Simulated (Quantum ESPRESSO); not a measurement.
# Electron–phonon coupling in W

W in the cubic space group Im3̄m, with a = 3.131 Å. Computed with LDA in Quantum ESPRESSO: phonons by linear response on 4 × 4 × 4 wavevectors and couplings interpolated to a 40 × 40 × 40 mesh.

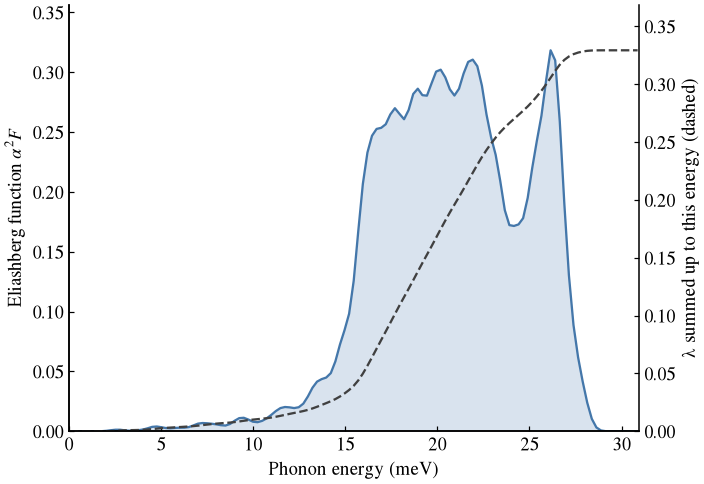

α²F counts the phonons at each energy, weighted by how strongly they scatter electrons at the Fermi level; λ is twice the integral of α²F(ω)/ω. The dashed line ends at λ = 0.33. Phonons under 19.8 meV supply half of it. The logarithmic mean of the phonon energies, weighted by the coupling, is 19.3 meV. The density of states at the Fermi level is 0.24 per eV, spin and cell.

Spin–orbit coupling is left out; with W in the crystal it can change these values noticeably.

Wall times in the study that this comes from, which may hold more runs than are used here (LDA, W, 1 atom, cutoff 952.4 eV), all on 8 MPI ranks of Arm Neoverse V2, shared host:

| program | run | k-mesh | q-mesh | fine q-mesh | dense mesh | wall time |
| --- | --- | --- | --- | --- | --- | --- |
| Quantum ESPRESSO's pw.x | SCF | 12×12×12 | – | – | – | 2.3 s |
| Quantum ESPRESSO's ph.x | phonons by linear response | 12×12×12 | 4×4×4 | – | – | 6.4 min |
| Quantum ESPRESSO's epw.x | Eliashberg function and coupling | 8×8×8 | 4×4×4 | 20×20×20 | 40×40×40 | 10 min |

Each time is that of one step. Some steps read the files of earlier runs, which need not all be listed here.

[This study's Quantum ESPRESSO runs used version 7.5.]
